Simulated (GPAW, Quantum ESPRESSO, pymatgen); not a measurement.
# Which functional reproduces the cell of YRh2?, part 2 of 2

A determination of YRh2 (Zeitschrift fuer Metallkunde 64 197 1973; from the Crystallography Open Database) has the symmetry Fd-3m by its coordinates and, in the standard setting, a = 7.4980 Å; the temperature isn't stated. Of 2 other database entries left by a screen for date, conditions and known doubts (one for each paper, copies merged, outliers from papers on other subjects dropped), 1 agrees within 0.3 % on the edges; their volumes differ by -1.6 to -0.4 %. The calculations give a static lattice, without the thermal and zero-point expansion that the measured cell holds, so a cell somewhat smaller than measured can be the better one. The base settings aren't converged: a higher cutoff moves the PBEsol volume by +0.5 %. How near does each level of theory come, and at what cost?

Plane-wave DFT relaxations.

So far, conv a (Å): step 2 (PBEsol, the base run (Quantum ESPRESSO, GBRV 1.5 ultrasoft)) 7.43; step 3 (LDA) 7.38; step 4 (vdW-DF-cx) 7.44.

### 5. rVV10

Level of this step: DFT, rVV10, plane waves, GBRV 1.5 ultrasoft potentials, scalar-relativistic, no spin, cell and ions relaxed at zero pressure, no thermal or zero-point expansion (Quantum ESPRESSO).

rVV10 joins a stiff exchange to a nonlocal correlation term; it runs on the PBE potentials.

The input, pw.in:

```
&control
  calculation = 'vc-relax'
  pseudo_dir = './'
  outdir = './tmp'
  disk_io = 'none'
  tstress = .true.
  tprnfor = .true.
  forc_conv_thr = 3.89e-04
  etot_conv_thr = 1.0e-4
  nstep = 60
/
&system
  ibrav = 0
  nat = 6
  ntyp = 2
  ecutwfc = 40
  ecutrho = 240
  occupations = 'smearing'
  smearing = 'fd'
  degauss = 0.00367
  input_dft = 'rvv10'
/
&electrons
  conv_thr = 3.0e-08
  mixing_beta = 0.4
  electron_maxstep = 120
/
&ions
/
&cell
  press_conv_thr = 0.15
/
ATOMIC_SPECIES
  Y 88.906 y_pbe_v1.4.uspp.F.UPF
  Rh 102.906 rh_pbe_v1.4.uspp.F.UPF
CELL_PARAMETERS angstrom
  0.00000000 3.74900000 3.74900000
  3.74900000 0.00000000 3.74900000
  3.74900000 3.74900000 0.00000000
ATOMIC_POSITIONS crystal
  Y 0.00000000 0.00000000 0.00000000
  Y 0.25000000 0.25000000 0.25000000
  Rh 0.62500000 0.62500000 0.62500000
  Rh 0.12500000 0.62500000 0.62500000
  Rh 0.62500000 0.62500000 0.12500000
  Rh 0.62500000 0.12500000 0.62500000
K_POINTS automatic
  8 8 8 0 0 0
```

The run is started by

```console
OMP_NUM_THREADS=1 mpirun -n 4 pw.x -nk 4 -in pw.in > pw.x.log
```

Log:

```text
[banner, memory and clock lines left out]
Program PWSCF v.7.5 starts

          URL

     IMPORTANT: XC functional enforced from input :
     Exchange-correlation= RVV10
                           (   1   4  13   4  26   0   0)
     Any further DFT definition will be discarded
     Please, verify this is what you really want

     Message from routine setup:
     using ibrav=0 with symmetry is DISCOURAGED, use correct ibrav instead

     G-vector sticks info
[...]
Computing stress (Cartesian axis) and pressure

     negative rho (up, down):  2.389E-01 0.000E+00
          total   stress  (Ry/bohr**3)                   (kbar)     P=        5.13
[...]
0.00000000   0.00003490   0.00000000            0.00        5.13        0.00
   0.00000000   0.00000000   0.00003490            0.00        0.00        5.13

     Message from routine punch:
     Nothing written, as per user request (disk_io='none')

     [... timings left out ...]
[key lines of the parts left out:]
!    total energy              =    -871.58095516 Ry
the Fermi energy is    16.6739 ev
convergence has been achieved in  13 iterations
```

Elapsed: 9.9 min, on 4 MPI ranks of AMD EPYC 7571, shared host; peak memory 1.1 GiB.

Conventional cell: a = 7.5732 Å (+1.00 %); volume 18.098 Å³ an atom.

The last calculation, on a fresh basis, leaves +0.51 GPa. That residue limits the comparison, and a cutoff test may show a larger error.

rVV10: volume error +3.0 %, against -2.5 % for PBEsol; the edges move by 1.87 % at most.

### 6. LDA (GPAW)

LDA is run once more in GPAW, as an independent check.

An ASE script drives it: GPAW 26.7.0, plane waves to 700 eV, k-mesh 8×8×8, Fermi–Dirac 0.05 eV, symmetry fixed, BFGS on atoms and cell to 0.01 eV/Å.

The run is started by

```console
OMP_NUM_THREADS=1 mpirun -n 4 gpaw python run.py > run.log
```

Log:

```text
Step     Time          Energy          fmax
BFGS:    0 --:--:--      -50.021414        0.806779
BFGS:    1 --:--:--      -50.047503        0.706874
BFGS:    2 --:--:--      -50.129495        0.045294
BFGS:    3 --:--:--      -50.129854        0.002313
converged: True
cell: [ 5.22455  5.22455  5.22455 60.      60.      60.     ]
pressure (GPa): -0.022
```

Conventional cell: a = 7.3886 Å (-1.46 %); volume 16.807 Å³ an atom.

LDA (GPAW): volume error -4.3 %, against -4.7 % for LDA; the edges move by 0.14 % at most.

### 7. PBEsol-D3(BJ)

A dispersion term is added to PBEsol, to see how much it pulls the cell in.

pw.in: that of step 5 with these lines changed.

```diff
@@ -20,3 +20,5 @@
   degauss = 0.00367
-  input_dft = 'rvv10'
+  vdw_corr = 'dft-d3'
+  dftd3_version = 4
+  dftd3_threebody = .false.
 /
@@ -33,4 +35,4 @@
 ATOMIC_SPECIES
-  Y 88.906 y_pbe_v1.4.uspp.F.UPF
-  Rh 102.906 rh_pbe_v1.4.uspp.F.UPF
+  Y 88.906 y_pbesol_v1.4.uspp.F.UPF
+  Rh 102.906 rh_pbesol_v1.4.uspp.F.UPF
 CELL_PARAMETERS angstrom
```

The run is started by

```console
OMP_NUM_THREADS=1 mpirun -n 4 pw.x -nk 4 -in pw.in > pw.x.log
```

Log:

```text
[banner, memory and clock lines left out]
Program PWSCF v.7.5 starts

          URL

     Message from routine setup:
     using ibrav=0 with symmetry is DISCOURAGED, use correct ibrav instead

     G-vector sticks info

     bravais-lattice index     =            0
     lattice parameter (alat)  =      10.0191  a.u.
     unit-cell volume          =     711.1692 (a.u.)^3
     number of atoms/cell      =            6
[...]
-0.00000000  -0.00000000  -0.00004367           -0.00       -0.00       -6.42

     Message from routine punch:
     Nothing written, as per user request (disk_io='none')

     [... timings left out ...]
Note: The following floating-point exceptions are signalling: IEEE_UNDERFLOW_FLAG
Note: The following floating-point exceptions are signalling: IEEE_UNDERFLOW_FLAG
Note: The following floating-point exceptions are signalling: IEEE_UNDERFLOW_FLAG
Note: The following floating-point exceptions are signalling: IEEE_UNDERFLOW_FLAG
[key lines of the parts left out:]
!    total energy              =    -870.52616877 Ry
the Fermi energy is    18.1620 ev
convergence has been achieved in  13 iterations
```

The job ended after 7.6 min (4 MPI ranks; peak memory 0.76 GiB).

Conventional cell: a = 7.3641 Å (-1.79 %); volume 16.640 Å³ an atom.

The last calculation, on a fresh basis, leaves -0.64 GPa. That residue limits the comparison, and a cutoff test may show a larger error.

PBEsol-D3(BJ): volume error -5.3 %, against -2.5 % for PBEsol; the edges move by 0.94 % at most.

### 8. Side by side

```
          run  Δa (%)  ΔV (%)  wall time
       PBEsol   -0.85    -2.5    7.4 min
          LDA   -1.60    -4.7    7.7 min
    vdW-DF-cx   -0.74    -2.2    8.6 min
        rVV10   +1.00    +3.0    9.9 min
   LDA (GPAW)   -1.46    -4.3          -
PBEsol-D3(BJ)   -1.79    -5.3    7.6 min
```

Quantum ESPRESSO times are on 4 MPI ranks of AMD EPYC 7571, shared host.

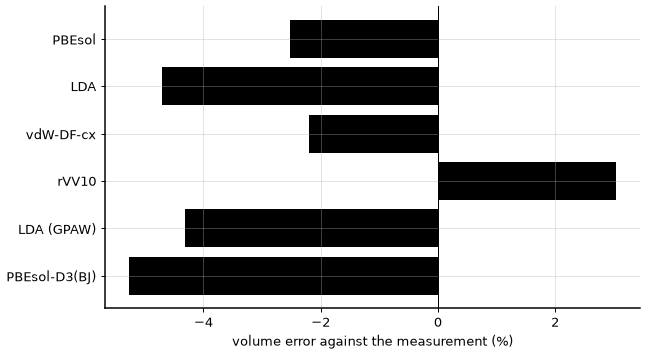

Volume error of each run; bars to the left are cells smaller than measured.

### 9. What came out

```json
{
 "measured volume": "17.564 Å³ an atom",
 "range over the levels shown, base settings": "-5.3 to +3.0 %",
 "a, vdW-DF-cx": "7.4424 Å (measured 7.4980 Å)"
}
```

In words: Among the levels shown here at base settings, second runs of a level in another program or with other potentials apart, nearest the measured volume is vdW-DF-cx (-2.2 %) and furthest PBEsol-D3(BJ) (-5.3 %). Thermal and zero-point motion add to the measured volume, from a few tenths of a percent in stiff or open networks to a few percent in soft salts, soft metals and crystals of the lightest elements, and a static lattice lacks it, so the fair target lies somewhat below the measured value, by an amount that wasn't calculated. The other entries differ from the reference by up to 1.6 % in volume. The order among levels that lie close together is therefore not settled, and convergence was looked at for the base level at most. PBEsol adds 2.2 points of volume to LDA, and both lie below the measurement. Dispersion changes the volume by -2.7 points in PBEsol-D3(BJ). LDA (GPAW) lands +0.4 points from the LDA run in Quantum ESPRESSO; its own cutoff and mesh weren't tested, and the base cutoff isn't converged. A further PBEsol run with a higher cutoff moved an edge by 0.15 % and the volume by +0.5 %, so the base settings aren't converged to better than that, and agreement or rank within it isn't safe. Among the Quantum ESPRESSO levels shown, wall times run from 7.4 min (PBEsol) to 9.9 min (rVV10); they depend on the number of relaxation steps and on a shared host as well as on the functional. The series held 10 more runs that this account leaves out, of which 2 used unsound settings on purpose and 2 others didn't finish. Their results may lie outside the ranges given here.

[Logs are printed without paths, hosts, clocks, repeated set-up lines and the standing remarks that a program may print on its own settings, such as how far it seeks lower states.]

[Hosts, paths, dates, database ids (printed as entryN), source tags and the programs' standing remarks are cut or masked in the printed files.]

[Quantum ESPRESSO's closing line is left out.]
